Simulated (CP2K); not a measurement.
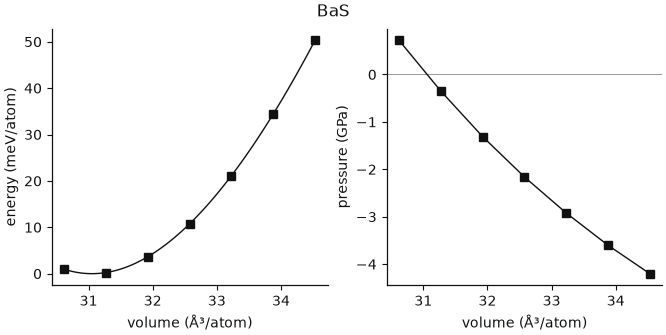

The plot gives the computed energy and pressure against volume for BaS, space group Fm-3m (No. 225).

The given structure:
```
CELL_PARAMETERS angstrom
4.51664 0.00000 0.00000
2.25832 3.91153 0.00000
2.25832 1.30384 3.68782
ATOMIC_POSITIONS crystal
Ba 0.00000 0.00000 0.00000
S 0.50000 0.50000 0.50000
```

How it was computed, with CP2K 2026.2: DFT in Gaussian orbitals with a plane-wave density, no spin polarisation; energies at scaled volumes of the given cell, shape and fractions fixed, counted from the fit's minimum, third-order Birch-Murnaghan fit. Level: LDA.

k mesh 7×7×7; occupations Fermi–Dirac; smearing width 0.1 eV; potentials GTH PADE with UZH TZVP basis; density cutoff 6123 eV; program settings ngrids 5, basis sets Ba TZVP-MOLOPT-PBE-GTH-q10, basis sets S TZVP-MOLOPT-PBE-GTH-q6, cutoff ry 450 Ry, rel cutoff ry 60 Ry.

**How stiff is the solid, and where is its volume at rest?**

A third-order Birch–Murnaghan fit gives V0 = 31.05 Å³/atom, B0 = 50.3 GPa and B′ = 4.5.

**Read off the course of the pressure.**

It falls from 0.72 GPa at volume 30.62 Å³/atom to −4.20 GPa at 34.53 Å³/atom, and changes sign near 31.06 Å³/atom.

The computed values:

```tsv
volume (Å³/atom)	energy (meV/atom)	pressure (GPa)
30.62	0.96	0.72
31.27	0.25	-0.35
31.92	3.67	-1.31
32.58	10.76	-2.16
33.23	21.14	-2.92
33.88	34.42	-3.60
34.53	50.30	-4.20
```

Cost: the LDA equation of state behind this (2 atoms in its input) took 5.9 min (wall time) on 2 threads of Arm Neoverse N1. The host was shared, so the time is rough.
